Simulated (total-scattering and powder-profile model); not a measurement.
# Ripples and resolution in the pair distribution function of KCrF₃

KCrF₃, orthorhombic, space group Ibam (No. 72), a = 5.968 Å, b = 5.991 Å and c = 8.077 Å (computed by DFT). G(r) was computed from the structure for neutrons, with the data cut at Q = 8 and 12 Å⁻¹.

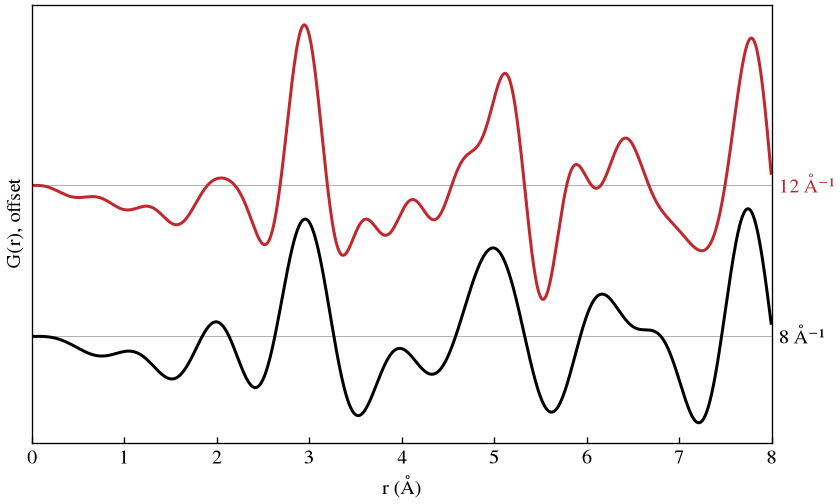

Two distances can be told apart only if they differ by about π/Q_max, which is 0.39 Å at 8 Å⁻¹ and 0.26 Å at 12 Å⁻¹. The cut also leaves ripples around every peak, with a period of about 2π/Q_max, 0.79 Å in the lowest curve. They are no distances, though they look like small peaks. The structure is taken as given: this run doesn't tell whether it is the form that the compound takes at room conditions.
